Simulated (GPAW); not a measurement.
# Magnetic state of MnGe from several starts

Wanted: the moments of MnGe and the energy of each order that was tried.

Program: GPAW 26.7.0. Level of theory: PBE; plane waves with GPAW's PAW setups, scalar-relativistic. Results are calculated unless marked as measured.

**What experiment says.**

“Magnetic ground state and spin fluctuations in MnGe chiral magnet as studied by Muon Spin Rotation” (2016, arxiv:1602.01756) quotes from earlier work for MnGe, B20 cubic (same polycrystalline sample, earlier work, 10 K): moment (ordered moment per Mn in the helical state) 1.83 μB [Ordered moment of the long-period helix at 10 K, from earlier neutron data; the …].

### 1. The structure

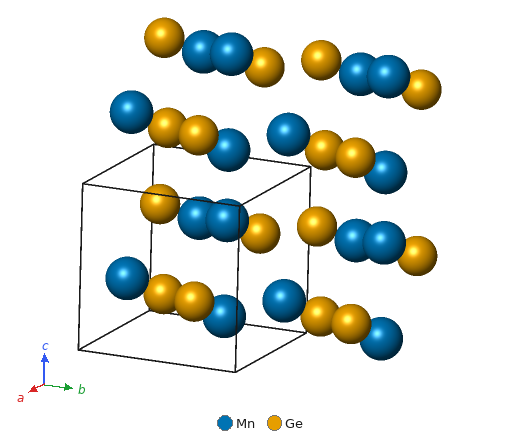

The starting structure, seen from a free direction (manganese blue, germanium orange). 1×2×2 cells are drawn.

Structure file:

```cif
data_structure
_symmetry_space_group_name_H-M 'P2_13'
_symmetry_Int_Tables_number 198
_cell_length_a 4.7250
_cell_length_b 4.7250
_cell_length_c 4.7250
_cell_angle_alpha 90.000
_cell_angle_beta 90.000
_cell_angle_gamma 90.000
_cell_volume 105.49
loop_
_atom_site_label
_atom_site_type_symbol
_atom_site_symmetry_multiplicity
_atom_site_Wyckoff_symbol
_atom_site_fract_x
_atom_site_fract_y
_atom_site_fract_z
_atom_site_occupancy
Mn1 Mn 4 a 0.63711 0.13711 0.36289 1
Ge1 Ge 4 a 0.34236 0.84236 0.65764 1
```

The cell comes from a database of computed structures and need not be the stable phase.

### 2. Run 1 (ferro ++++)

Parallel moments need no larger cell; this start tests for a ferromagnetic state only.

The input, order1.py:

```python
import json
import numpy as np
from ase import Atoms
from ase.parallel import paropen, parprint
from gpaw import GPAW

atoms = Atoms(['Mn', 'Mn', 'Mn', 'Mn', 'Ge', 'Ge', 'Ge', 'Ge'],
    cell=[[4.72500306, 0.0, 0.0],
         [0.0, 4.72500306, 0.0],
         [0.0, 0.0, 4.72500306]],
    scaled_positions=[[0.63711182, 0.13711182, 0.36288818],
         [0.13711182, 0.36288818, 0.63711182],
         [0.36288818, 0.63711182, 0.13711182],
         [0.86288818, 0.86288818, 0.86288818],
         [0.34236337, 0.84236337, 0.65763663],
         [0.84236337, 0.65763663, 0.34236337],
         [0.65763663, 0.34236337, 0.84236337],
         [0.15763663, 0.15763663, 0.15763663]],
    pbc=True,
    magmoms=[3.5, 3.5, 3.5, 3.5, 0.0, 0.0, 0.0, 0.0])
atoms.calc = GPAW(mode={'name': 'pw', 'ecut': 550},
    xc='PBE',
    kpts={'size': (8, 8, 8), 'gamma': True},
    occupations={'name': 'fermi-dirac', 'width': 0.05},
    convergence={'density': 1e-05, 'energy': 1e-05},
    maxiter=200,
    symmetry={'tolerance': 1e-4},
    txt='order1.txt')
e = atoms.get_potential_energy(force_consistent=True)
res = {'free_energy': e, 'energy_sigma0': atoms.get_potential_energy(), 'fermi_energy': atoms.calc.get_fermi_level()}
res['moments'] = atoms.get_magnetic_moments().tolist()
res['total'] = atoms.get_magnetic_moment()
parprint('site moments (muB):', np.round(res['moments'], 3))
parprint(f"total moment: {res['total']:.3f} muB")
parprint(f'free energy: {e:.6f} eV')
atoms.calc.write('order1.gpw')
with paropen('results.json', 'w') as f:
    json.dump(res, f)
```

Started as:

```
> OMP_NUM_THREADS=1 mpirun -n 4 gpaw python order1.py > order1.log
```

The log of the run:

```text
site moments (muB): [ 2.046  2.046  2.046  2.046 -0.076 -0.076 -0.076 -0.076]
total moment: 7.742 muB
free energy: -57.800392 eV

--- order1.txt ---
Input parameters:
  mode=PW(ecut=550),
  convergence={'density': 1e-05, 'energy': 1e-05},
  kpts=MonkhorstPack(size=(8, 8, 8), gamma=True),
  maxiter=200,
  occupations=Occupations(name='fermi-dirac', width=0.05),
  symmetry=Symmetry(tolerance=0.0001),
  xc=XC(name='PBE')

Diagonalizing LCAO Hamiltonian
Converting LCAO to pw mode
    .-----------.
   /|         Mn|
  / |           |
 *  |   GeGe    |
 |  Mn          |
 |  |        Ge |
 |  .--MnMn-----.
 | /           /
 |/Ge         /
 *-----------*

Atoms  # Å, Bohr magnetons
|   | symbol |        x |        y |        z |    initial magnetic moments |
|---|--------|----------|----------|----------|-----------------------------|
| 0 |     Mn | 3.010355 | 0.647854 | 1.714648 | ( 0.0000,  0.0000,  3.5000) |
| 1 |     Mn | 0.647854 | 1.714648 | 3.010355 | ( 0.0000,  0.0000,  3.5000) |
| 2 |     Mn | 1.714648 | 3.010355 | 0.647854 | ( 0.0000,  0.0000,  3.5000) |
| 3 |     Mn | 4.077149 | 4.077149 | 4.077149 | ( 0.0000,  0.0000,  3.5000) |
| 4 |     Ge | 1.617668 | 3.980170 | 3.107335 | ( 0.0000,  0.0000,  0.0000) |
| 5 |     Ge | 3.980170 | 3.107335 | 1.617668 | ( 0.0000,  0.0000,  0.0000) |
| 6 |     Ge | 3.107335 | 1.617668 | 3.980170 | ( 0.0000,  0.0000,  0.0000) |
| 7 |     Ge | 0.744834 | 0.744834 | 0.744834 | ( 0.0000,  0.0000,  0.0000) |

Unit cell  # Å
| periodic |        x |        y |        z |  lengths |    angles |
|----------|----------|----------|----------|----------|-----------|
|      yes | 4.725003 | 0.000000 | 0.000000 | 4.725003 | 90.000000 |
|      yes | 0.000000 | 4.725003 | 0.000000 | 4.725003 | 90.000000 |
|      yes | 0.000000 | 0.000000 | 4.725003 | 4.725003 | 90.000000 |

Number of symmetries: 3

BZ-sampling:
  Number of BZ points: 512
  Number of IBZ points: 90

  Monkhorst-Pack size: [8, 8, 8]
  Monkhorst-Pack shift: [0.0625, 0.0625, 0.0625]

K-points  # in reciprocal-cell coordinates
|     |                                coordinates |     weight |
|-----|--------------------------------------------|------------|
|   0 | (  0.00000000,   0.00000000,   0.00000000) | 0.00195312 |
|   1 | (  0.12500000,   0.00000000,  -0.12500000) | 0.01171875 |
|   2 | (  0.12500000,   0.00000000,   0.00000000) | 0.01171875 |
|   3 | (  0.12500000,   0.12500000,  -0.12500000) | 0.01171875 |
|   4 | (  0.12500000,   0.12500000,   0.00000000) | 0.01171875 |
|   5 | (  0.12500000,   0.12500000,   0.12500000) | 0.00390625 |
|   6 | (  0.25000000,  -0.12500000,  -0.25000000) | 0.01171875 |
|   7 | (  0.25000000,  -0.12500000,  -0.12500000) | 0.01171875 |
|   8 | (  0.25000000,  -0.12500000,   0.00000000) | 0.01171875 |
|   9 | (  0.25000000,  -0.12500000,   0.12500000) | 0.01171875 |
| ... |                                            |            |
|  89 | (  0.50000000,   0.50000000,   0.50000000) | 0.00195312 |

Plane wave coefficients: 3136
Cutoff: 550.0 eV

Spin-components: 2 (collinear spins)
Bands:           58
Projectors:      44
Spin-degeneracy: 1
Datatype:        complex128

Parallelization:
  kpt:    4
  domain: 1
  band:   1

Density:
  Valence electrons: 76.0
  Components: 2
  Grid points: [27 27 27]
  Charge: 0.0  # |e|

Potential:
  Grid points: [27 27 27]

species:
  Mn:
    name:    Manganese
    Z:       25.0
    valence: 15
    core:    10
    charge:  0.0  # [|e|]
    compensation charges:
      type: gauss
      rc: 0.38  # [Å]
      lmax: 2
    cutoffs:
      filter: 2.14  # [Å]
      core: 0.86  # [Å]
    projectors
    | kind |    occ | energy [eV] | rcut [Å] |
    |------|--------|-------------|----------|
    |   3s |  2.000 |     -85.859 |    1.275 |
    |   4s |  2.000 |      -5.106 |    1.275 |
    |   3p |  6.000 |     -54.597 |    1.281 |
    |   4p |  0.000 |      -1.371 |    1.281 |
    |   3d |  5.000 |      -6.771 |    1.138 |
    |    d |        |      20.441 |    1.138 |

    Using partial waves for Mn as LCAO basis

  Ge:
    name:    Germanium
    Z:       32.0
    valence: 4
    core:    28
    charge:  0.0  # [|e|]
    compensation charges:
      type: gauss
      rc: 0.32  # [Å]
      lmax: 2
    cutoffs:
      filter: 1.77  # [Å]
      core: 3.42  # [Å]
    projectors
    | kind |    occ | energy [eV] | rcut [Å] |
    |------|--------|-------------|----------|
    |   4s |  2.000 |     -11.726 |    1.005 |
    |   4p |  2.000 |      -3.896 |    1.005 |
    |    s |        |      15.485 |    1.005 |
    |    p |        |      23.315 |    1.005 |
    |    d |        |       0.000 |    1.005 |

    Using partial waves for Ge as LCAO basis

Reference energy: -354446.903701  # eV

eigensolver:
  PPCG
  Converge bands: occupied
  niter=2

density mixing:
  MSR1-Mixer
  Pratt-step length: 0.05
  Maximum mixing coefficient: 0.75
  Old densities: 10
  SVD Regularization: 0.005
  Good broyden scale: 1.0
  Trust region scale: 1.0
  Backstep threshold: 4.0
  History deletion threshold: 6.0
  Fourier metric: weight=20.0, sigma=0.015

occupation numbers:
  Fermi-Dirac:
    width: 0.0500  # eV

poisson solver:
  ecut: 4400.0  # eV

xc functional:
  name: PBE with 2 nearest neighbor stencil

convergence criteria:
- Maximum integral of absolute [dens]ity change: 1e-05 electrons / valence electron
- Maximum [total energy] change in last 3 cyles: 1e-05 eV / valence electron
- Maximum integral of absolute [eigenst]ate change: 4e-08 eV^2 / valence electron
maximum number of iterations: 200

SCF iterations
|iter     |      energy | eigst |  dens |  magmom |
|---------|-------------|-------|-------|---------|
|iter:   1|       0s |  -57.568536 | +0.51 |       | +14.0292|
|iter:   2|      14s |  -57.411356 | -1.35 | -0.93 | +13.7781|
|iter:   3|      31s |  -57.486323 | -1.72 | -0.98 | +11.7448|
|iter:   4|      48s |  -57.712180 | -1.69 | -1.19 |  +9.2596|
|iter:   5|      59s |  -57.783208 | -2.68 | -1.68 |  +7.9936|
|iter:   6|      70s |  -58.045013 | -2.40 | -2.01 |  +8.0103|
|iter:   7|      81s |  -57.780216 | -2.60 | -1.54 |  +7.6833|
|iter:   8|      92s |  -57.782804 | -3.85 | -2.31 |  +7.7198|
|iter:   9|     102s |  -57.782883 | -4.63 | -2.77 |  +7.7382|
|iter:  10|     114s |  -57.782847c| -5.64 | -3.35 |  +7.7425|
|iter:  11|     124s |  -57.782829c| -6.57 | -3.86 |  +7.7427|
|iter:  12|     137s |  -57.782818c| -7.11 | -4.24 |  +7.7428|
|iter:  13|     144s |  -57.782815c| -7.52c| -4.63 |  +7.7423|
|iter:  14|     154s |  -57.782811c| -7.58c| -4.85 |  +7.7419|
|iter:  15|     161s |  -57.782813c| -7.99c| -5.00c|  +7.7419|

Converged in 15 steps
Energy contributions relative to reference atoms: (reference = -354446.903701)

Energy contributions:
  Kinetic:          71.998065
  Coulomb:         -57.761644
  Zero:              0.815702
  External:          0.000000
  Xc:              -72.817357
  Entropy:          -0.035158
  Spinorbit:         0.000000
  ----------------------------
  Free energy:     -57.800392
  Extrapolated:    -57.782813

dipole moment: (0.000585, 0.000585, 0.000585)  # |e|*Ang

Total magnetic moment: (0.000000, 0.000000, 7.741914)

Local magnetic moments
|        x |        y |         z |
|----------|----------|-----------|
| 0.000000 | 0.000000 |  2.045879 |  # Mn   0
| 0.000000 | 0.000000 |  2.045879 |  # Mn   1
| 0.000000 | 0.000000 |  2.045879 |  # Mn   2
| 0.000000 | 0.000000 |  2.045725 |  # Mn   3
| 0.000000 | 0.000000 | -0.075975 |  # Ge   4
| 0.000000 | 0.000000 | -0.075975 |  # Ge   5
| 0.000000 | 0.000000 | -0.075975 |  # Ge   6
| 0.000000 | 0.000000 | -0.075976 |  # Ge   7

Fermi level: 10.431
Eigenvalues  # (at kpt = [0.000, 0.000, 0.000])
| band index |      eig [eV] | occ [0-1] |      eig [eV] | occ [0-1] |
|------------|---------------|-----------|---------------|-----------|
|          0 |       -69.555 |     1.000 |       -67.266 |     1.000 |
|        ... |               |           |               |           |
|         31 |         7.848 |     1.000 |         9.159 |     1.000 |
|         32 |         8.476 |     1.000 |         9.499 |     1.000 |
|         33 |         8.476 |     1.000 |         9.499 |     1.000 |
|         34 |         8.476 |     1.000 |         9.499 |     1.000 |
|         35 |         9.645 |     1.000 |        11.536 |     0.000 |
|         36 |         9.645 |     1.000 |        11.536 |     0.000 |
|         37 |         9.645 |     1.000 |        11.536 |     0.000 |
|         38 |         9.660 |     1.000 |        11.784 |     0.000 |
|         39 |         9.660 |     1.000 |        11.784 |     0.000 |
|         40 |        10.370 |     0.772 |        12.332 |     0.000 |
|         41 |        10.370 |     0.772 |        12.332 |     0.000 |
|         42 |        10.370 |     0.772 |        12.332 |     0.000 |
|         43 |        12.294 |     0.000 |        13.423 |     0.000 |
|         44 |        12.294 |     0.000 |        13.423 |     0.000 |
|         45 |        12.295 |     0.000 |        13.423 |     0.000 |
|         46 |        13.469 |     0.000 |        14.478 |     0.000 |
|        ... |               |           |               |           |
|         57 |        19.170 |     0.000 |        19.347 |     0.000 |

No gap
No difference between direct/indirect transitions
```

Run time: 3 min. Hardware: 4 MPI ranks of Intel Xeon Platinum 8375C at 2.90GHz (Ice Lake), shared host; peak memory 1.4 GiB.

Spin moment in the augmentation sphere by atom:

| atom | spin moment in the augmentation sphere (μB) |
| --- | --- |
| Mn1 | 2.05 |
| Mn2 | 2.05 |
| Mn3 | 2.05 |
| Mn4 | 2.05 |
| Ge5 | -0.08 |
| Ge6 | -0.08 |
| Ge7 | -0.08 |
| Ge8 | -0.08 |

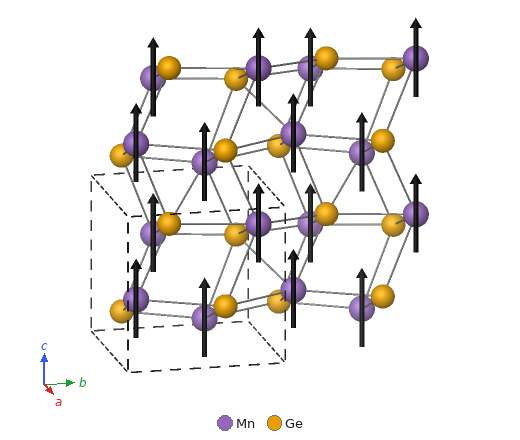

Spin moment in the augmentation sphere as arrows, the longest 2.05 μB. Up and down stand for the sign. Arrows give size and sign along the axis of quantisation, drawn up and down the page. 1×2×2 cells are drawn.

Read from the output:

```
magnetization : 7.742 μB
final state   : ferromagnetic
```

After 15 cycles the largest moment stands at 2.05 μB.

(Part 1 of 2 ends here.)

[Logs and program files are shortened in this print: banners, set-up blocks, solver, clock and traceback lines can be left out without a mark of their own.]

[Logs are printed without paths, hosts, clocks, repeated set-up lines and the standing remarks that a program may print on its own settings, such as how far it seeks lower states.]

[Hosts, paths, dates, database ids (printed as entryN), source tags and the programs' standing remarks are cut or masked in the printed files.]

[Where a cell is said to come from a database of computed structures, the database is the Materials Project.]
